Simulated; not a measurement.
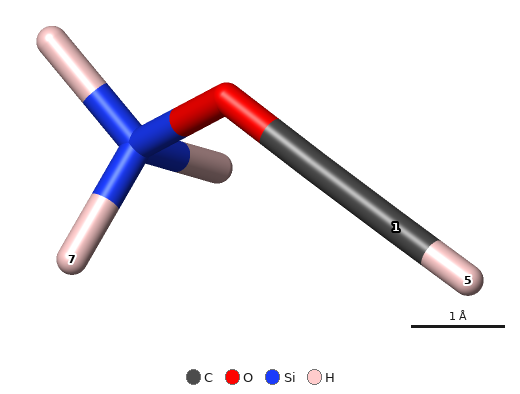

*The input geometry (stick view, seen at a tilt; atoms are numbered from 1 in the order of the input).*

Bond lengths as drawn: C–C 1.20 Å, C–H 1.06 Å, C–O 1.29 Å, H–Si 1.48 Å and O–Si 1.68 Å.

## Single-point calculation of C2H4OSi

The run: single-point calculation of C2H4OSi, SMILES C#CO[SiH3]. Method and program: RKS PBE-D4/def2-TZVPP.

The geometry is a minimum found at another level. The geometry comes from this level: PBE0-D4/def2-TZVP.

### Input
```yaml
crystal:
  periodic: [false, false, false]
  atoms:
    - {symbol: C, position_ang: [0.148305, 0.673503, -2.178310]}
    - {symbol: C, position_ang: [0.091850, 0.755552, -0.983615]}
    - {symbol: O, position_ang: [0.032319, 0.867062, 0.301626]}
    - {symbol: Si, position_ang: [-0.092935, -0.469966, 1.313799]}
    - {symbol: H, position_ang: [0.198860, 0.610546, -3.237505]}
    - {symbol: H, position_ang: [-0.132265, 0.108977, 2.671881]}
    - {symbol: H, position_ang: [1.090676, -1.338693, 1.119288]}
    - {symbol: H, position_ang: [-1.336810, -1.206982, 0.992847]}
basis:
  gaussian: {orbitals: def2-TZVPP}
hamiltonian: {xc: pbe, dispersion: d4}
```

Hardware: 2 threads of Arm Neoverse V2, 23 GiB of memory available, shared host.

Launch command:
```bash
dft run in.yaml --threads 2 --pin off --events-out ev --progress --plain --max-ram 4352MiB
```

### What the program printed
```
Functional definition: PBE
  name "PBE"
  cite "Perdew, Burke & Ernzerhof, Phys. Rev. Lett. 77, 3865 (1996) doi:10.1103/PhysRevLett.77.3865"
  parent pbe
  parameter kappa = 0.804
  parameter beta = 0.06672455060314922
  exchange = pbe_x(kappa = kappa, mu = beta*pi^2/3)
  correlation = pbe_c(beta = beta)
1035 factors; their error is unknown
mean field evaluation 1: about -12046.6423 eV, gradient 6.2e1 eV
mean field evaluation 2: about -12034.4248 eV, gradient 9.1e1 eV
mean field evaluation 4: about -12054.5986 eV, gradient 9.9e0 eV
mean field evaluation 8: about -12054.8177 eV, gradient 4.8e-2 eV
mean field -12054.79346093 eV, -443.0054886565 hartree, gradient 8.1e-5 eV, S^2 0.000000; 0 other end points of the search recorded, 0 dependent functions left out
reference -12054.79350214 eV, -443.0054901711 hartree; 19, 19 occupied and 172, 172 virtual orbitals, 1035 factors
Total energy: -12054.93140446 eV, -443.0105579880 hartree
```

### Key numbers

| quantity | value |
| --- | --- |
| outcome | converged |
| total energy | −12054.9314 eV |
| mean-field energy | −12054.7935 eV |
| dispersion energy | −0.1379 eV |
| SCF solution under orbital rotations | stable |
| wall time | 1.7 s (CPU time 3.2 s) |
| peak memory | 0.19 GiB |
